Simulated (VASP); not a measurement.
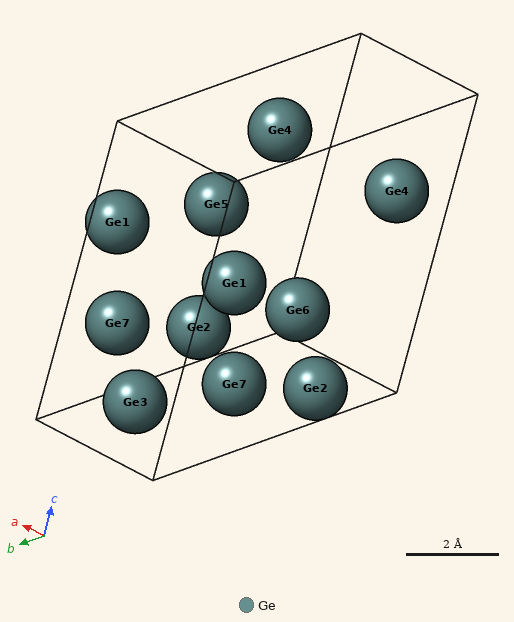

The structure (spheres-only view of the reduced cell, seen at an oblique angle; atoms are numbered from 1 in the order of the input). An atom can appear more than once, as a periodic image.

# Single-point calculation, with input and output: Ge (part 1 of 2)

Ge (defect cell, 7 atoms in the cell), computed with Kohn-Sham DFT of a periodic cell, PBEsol, VASP PAW PBE potentials, recommended, no spin polarisation (VASP 6.6.1).

The structure derives from an entry of the Crystallography Open Database. It belongs to a series of runs on one base structure; here: grid = ENCUT=250 dk=0.45 cell=2x2x1 ISMEAR=0 SIGMA=0.05 LREAL=Auto EDIFF=1e-06.

## OSZICAR
```
N       E                     dE             d eps       ncg     rms          rms(c)
DAV:   1     0.874561372491E+03    0.87456E+03   -0.34493E+04  3470   0.271E+03
DAV:   2     0.107059991424E+03   -0.76750E+03   -0.74888E+03  3078   0.684E+02
DAV:   3    -0.251373833473E+02   -0.13220E+03   -0.12952E+03  3451   0.181E+02
DAV:   4    -0.320802033387E+02   -0.69428E+01   -0.68703E+01  3470   0.493E+01
DAV:   5    -0.322050393245E+02   -0.12484E+00   -0.12476E+00  3364   0.669E+00    0.574E+00
RMM:   6    -0.317468889777E+02    0.45815E+00   -0.42027E-01  3724   0.445E+00    0.318E+00
RMM:   7    -0.316042901311E+02    0.14260E+00   -0.49805E-01  3797   0.421E+00    0.392E-01
RMM:   8    -0.316028705362E+02    0.14196E-02   -0.58785E-02  3894   0.129E+00    0.218E-01
RMM:   9    -0.316040111222E+02   -0.11406E-02   -0.11554E-02  4443   0.546E-01    0.130E-01
RMM:  10    -0.316042463457E+02   -0.23522E-03   -0.25820E-03  3929   0.302E-01    0.462E-02
RMM:  11    -0.316043280053E+02   -0.81660E-04   -0.74926E-04  4846   0.123E-01    0.191E-02
RMM:  12    -0.316043338438E+02   -0.58385E-05   -0.10551E-04  3964   0.501E-02    0.277E-03
RMM:  13    -0.316043364238E+02   -0.25800E-05   -0.27445E-05  3818   0.214E-02    0.254E-03
RMM:  14    -0.316043367976E+02   -0.37373E-06   -0.50132E-06  2607   0.847E-03
   1 F= -.31604337E+02 E0= -.31603867E+02  d E =-.940556E-03
```

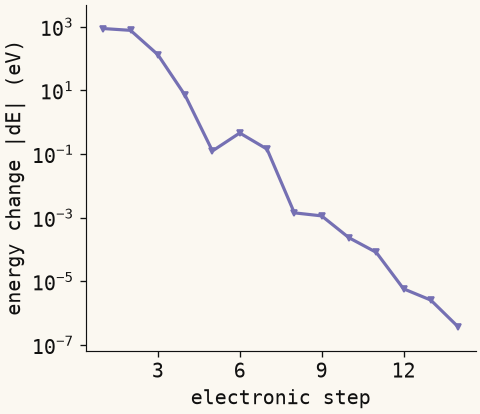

Convergence of the self-consistent field: energy change |dE| against the electronic step. It takes 14 electronic steps. The density is held fixed in the first few steps, and dE rises again when its update begins.

## Parts of OUTCAR
```
PREC = Accurate
   ENCUT = 250
   EDIFF = 1E-6
   ISMEAR = 0
   LREAL = Auto
   LASPH = T
   NELM = 120
   ISIF = 2
   GGA = PS

 Found     27 irreducible k-points:

 Following reciprocal coordinates:
            Coordinates               Weight
  0.000000  0.000000  0.000000      1.000000
  0.200000  0.000000  0.000000      4.000000
  0.400000  0.000000  0.000000      4.000000
  0.200000  0.200000  0.000000      2.000000
  0.400000  0.200000  0.000000      4.000000
 -0.400000  0.200000  0.000000      4.000000
   k-points           NKPTS =     27   k-points in BZ     NKDIM =     27   number of bands    NBANDS=     57
   number of dos      NEDOS =    301   number of ions     NIONS =      7
   total plane-waves  NPLWV =  42336
   dimension x,y,z NGX =    42 NGY =   42 NGZ =   24
   dimension x,y,z NGXF=    84 NGYF=   84 NGZF=   48
   ions per type =               7
   NGX,Y,Z   is equivalent  to a cutoff of   8.73,  8.73,  9.97 a.u.
   NGXF,Y,Z  is equivalent  to a cutoff of  17.45, 17.45, 19.95 a.u.
 SYSTEM =  unknown system
   PREC   = accura    normal or accurate (medium, high low for compatibility)
   ISTART =      0    job   : 0-new  1-cont  2-samecut
   ICHARG =      2    charge: 1-file 2-atom 10-const
   ISPIN  =      1    spin polarized calculation?
   LNONCOLLINEAR =      F non collinear calculations
   LSORBIT =      F    spin-orbit coupling
   LASPH  =      T    aspherical Exc in radial PAW
   ENCUT  =  250.0 eV  18.37 Ry    4.29 a.u.  10.32 10.32  5.16*2*pi/ulx,y,z
   NELM   =    120;   NELMIN=  2; NELMDL= -5     # of ELM steps
   EDIFF  = 0.1E-05   stopping-criterion for ELM
   LREAL  =      T    real-space projection
   EDIFFG = 0.1E-04   stopping-criterion for IOM
   NSW    =      0    number of steps for IOM
   IBRION =     -1    ionic relax: 0-MD 1-quasi-New 2-CG
   NFREE  =      0    steps in history (QN), initial steepest desc. (CG)
   ISIF   =      2    stress and relaxation
   ISYM   =      2    0-nonsym 1-usesym 2-fastsym
   POTIM  = 0.5000    time-step for ionic-motion
   TEBEG  =    0.0;   TEEND  =   0.0 temperature during run
   PSTRESS=    0.0 pullay stress
   NELECT =      98.0000    total number of electrons
   NUPDOWN=      -1.0000    fix difference up-down
   EMIN   =  10.00;   EMAX   =-10.00  energy-range for DOS
   EFERMI =   0.00;   METHOD = LEGACY
   ISMEAR =     0;   SIGMA  =   0.05  broadening in eV -4-tet -1-fermi 0-gaus
   EFERMI_NEDOS =   21; number of points for ismear=-14 and -15
   IALGO  =     68    algorithm
   IMIX   =      4    mixing-type and parameters
     AMIX     =   0.40;   BMIX     =  1.00
     AMIX_MAG =   1.60;   BMIX_MAG =  1.00
  volume/ion in A,a.u.               =      25.87       174.60
  Fermi-wavevector in a.u.,A,eV,Ry     =   1.334037  2.520964 24.213656  1.779654
  Thomas-Fermi vector in A             =   2.462849
   LORBIT       =      0    0 simple, 1 ext, 2 COOP (PROOUT), +10 PAW based schemes
   GGA     = PS    functional components
   LHFCALC =     F    Hartree Fock is set to
   AEXX    =    0.0000 exact exchange contribution
   IVDW    =     0    specifies the selected vdW correction
   LEPSILON=     F    determine dielectric tensor
   LRPA    =     F    only Hartree local field effects (RPA)
 non-spin polarized calculation
 RMM-DIIS sequential band-by-band and
 Gauss-broadening in eV      SIGMA  =   0.05
  energy-cutoff  :      250.00
  volume of cell :      181.11
 maximum number of plane-waves:      1643
 NGX is ok and might be reduce to    42
   NGX = 21   NGY = 21   NGZ = 11

 number of electron      97.9999866 magnetization

 Free energy of the ion-electron system (eV)
  ---------------------------------------------------
  ext. energy  EPLUGINS =         0.00000000
  ---------------------------------------------------
  free energy    TOTEN  =       -31.60433680 eV

  energy without entropy =      -31.60339624  energy(sigma->0) =      -31.60386652

 E-fermi :   3.3765     XC(G=0):  -9.5194     alpha+bet : -9.1135

 val. band max:        3.2994282682   @ k =   0.4000   0.2000   0.4000
 cond. band min:       3.3970840907   @ k =   0.0000   0.0000   0.2000
 fundamental gap:      0.0976558225
 Fermi energy:         3.3765342611

 k-point     1 :       0.0000    0.0000    0.0000
  band No.  band energies     occupation
      1     -21.3812      2.00000
      2     -21.3569      2.00000
      3     -21.3557      2.00000
      4     -21.3377      2.00000
      5     -21.3312      2.00000
      6     -21.3233      2.00000
      7     -21.3215      2.00000
      8     -21.3174      2.00000
      9     -21.3044      2.00000
     10     -21.2891      2.00000
     11     -21.2808      2.00000
     12     -21.2785      2.00000
     13     -21.2628      2.00000
     14     -21.2627      2.00000
     15     -21.2490      2.00000
     16     -21.2424      2.00000
     17     -21.2403      2.00000
     18     -21.2326      2.00000
     19     -21.2127      2.00000
     20     -21.2021      2.00000
     21     -21.1206      2.00000
     22     -21.1199      2.00000
     23     -21.1199      2.00000
     24     -21.1002      2.00000
     25     -21.0737      2.00000
     26     -21.0713      2.00000
     27     -21.0691      2.00000
     28     -21.0455      2.00000
     29     -21.0355      2.00000
     30     -21.0323      2.00000
     31     -21.0230      2.00000
     32     -21.0212      2.00000
     33     -21.0172      2.00000
     34     -21.0132      2.00000
     35     -21.0023      2.00000
     36      -8.6968      2.00000
     37      -6.8908      2.00000
     38      -6.1759      2.00000
     39      -4.9076      2.00000
     40      -4.0715      2.00000
     41      -3.4206      2.00000
     42      -0.4416      2.00000
     43       0.9801      2.00000
     44       1.2040      2.00000
     45       2.3629      2.00000
     46       2.7247      2.00000
     47       2.8707      2.00000
     48       3.1209      2.00000
     49       3.7755      0.00000
     50       4.1139      0.00000
     51       4.5362      0.00000
     52       4.7427      0.00000
     53       5.2307      0.00000
     54       5.4653      0.00000
     55       5.6638      0.00000
     56       6.8061      0.00000
     57       7.0066      0.00000

 k-point     2 :       0.2000    0.0000    0.0000
  band No.  band energies     occupation
      1     -21.3788      2.00000
      2     -21.3483      2.00000
      3     -21.3447      2.00000
      4     -21.3419      2.00000
      5     -21.3316      2.00000
      6     -21.3221      2.00000
      7     -21.3127      2.00000
      8     -21.3125      2.00000
      9     -21.2966      2.00000
     10     -21.2877      2.00000
     11     -21.2800      2.00000
     12     -21.2760      2.00000
     13     -21.2676      2.00000
     14     -21.2659      2.00000
     15     -21.2482      2.00000
     16     -21.2411      2.00000
     17     -21.2336      2.00000
     18     -21.2221      2.00000
     19     -21.2080      2.00000
     20     -21.2067      2.00000
     21     -21.1226      2.00000
     22     -21.1216      2.00000
     23     -21.1158      2.00000
     24     -21.0952      2.00000
     25     -21.0707      2.00000
     26     -21.0691      2.00000
     27     -21.0610      2.00000
     28     -21.0416      2.00000
     29     -21.0412      2.00000
     30     -21.0301      2.00000
     31     -21.0246      2.00000
     32     -21.0192      2.00000
     33     -21.0125      2.00000
     34     -21.0056      2.00000
     35     -20.9957      2.00000
     36      -8.5984      2.00000
     37      -7.0927      2.00000
     38      -6.3375      2.00000
     39      -4.8957      2.00000
     40      -3.8145      2.00000
     41      -3.0814      2.00000
     42      -0.2938      2.00000
     43       0.8601      2.00000
     44       1.0696      2.00000
     45       1.6376      2.00000
     46       2.2730      2.00000
     47       2.8249      2.00000
     48       3.0043      2.00000
     49       3.7084      0.00000
     50       4.4707      0.00000
     51       4.7270      0.00000
     52       4.8847      0.00000
     53       5.1849      0.00000
     54       5.5688      0.00000
     55       5.8152      0.00000
     56       7.0613      0.00000
     57       7.1448      0.00000

 k-point     3 :       0.4000    0.0000    0.0000
  band No.  band energies     occupation
      1     -21.3771      2.00000
      2     -21.3516      2.00000
      3     -21.3458      2.00000
      4     -21.3408      2.00000
      5     -21.3353      2.00000
      6     -21.3196      2.00000
      7     -21.3174      2.00000
      8     -21.3099      2.00000
      9     -21.2948      2.00000
     10     -21.2859      2.00000
     11     -21.2837      2.00000
     12     -21.2727      2.00000
     13     -21.2646      2.00000
     14     -21.2643      2.00000
     15     -21.2566      2.00000
     16     -21.2404      2.00000
     17     -21.2295      2.00000
     18     -21.2097      2.00000
     19     -21.2022      2.00000
     20     -21.1984      2.00000
     21     -21.1336      2.00000
     22     -21.1213      2.00000
     23     -21.1195      2.00000
     24     -21.0971      2.00000
     25     -21.0685      2.00000
     26     -21.0680      2.00000
     27     -21.0583      2.00000
     28     -21.0493      2.00000
     29     -21.0378      2.00000
     30     -21.0259      2.00000
     31     -21.0242      2.00000
     32     -21.0137      2.00000
     33     -21.0115      2.00000
     34     -20.9960      2.00000
     35     -20.9890      2.00000
     36      -8.3554      2.00000
     37      -7.5369      2.00000
     38      -6.4376      2.00000
     39      -4.9659      2.00000
     40      -3.4599      2.00000
     41      -2.2212      2.00000
     42      -0.4819      2.00000
     43       0.4356      2.00000
     44       0.8605      2.00000
     45       1.2785      2.00000
     46       2.0205      2.00000
     47       2.8463      2.00000
     48       2.8791      2.00000
     49       2.8862      2.00000
     50       4.3420      0.00000
     51       4.7421      0.00000
     52       5.0289      0.00000
     53       5.3780      0.00000
     54       5.4312      0.00000
     55       7.2332      0.00000
     56       7.4244      0.00000
     57       7.8023      0.00000
```

Launch command: `mpirun -np 1 vasp_std > vasp.out`.
